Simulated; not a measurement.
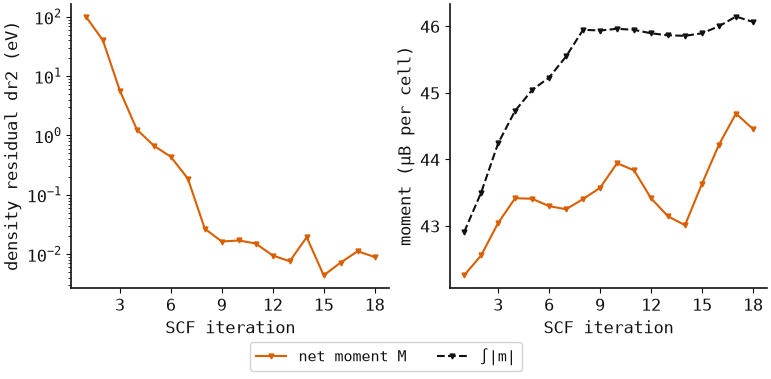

The plot shows the SCF iterations of a calculation: density residual dr2, magnetic moments. dr2 is the charge part; the magnetisation has a residual of its own.

EuGdHg₂Pb₂ (18 atoms in the cell); DFT r2SCAN, scalar-relativistic, plane waves, PAW; cutoff 500 eV, 1×1×1 k-mesh, Gaussian smearing of 0.05 eV, collinear spins.

> Was self-consistency reached?

It did not finish: the time limit cut it off after 18 iterations. The residual stalls around 0.01 from about step 9 on.

> What happens to the magnetisation?

The net moment doesn't settle. Over the last points it still swings between 43.0 and 44.7 μB per cell.

Timing: the r2SCAN single point behind this was stopped at its time limit after 18 s of wall time on 8 threads of Intel Xeon Platinum 8488C (Sapphire Rapids). Shared host; development build.
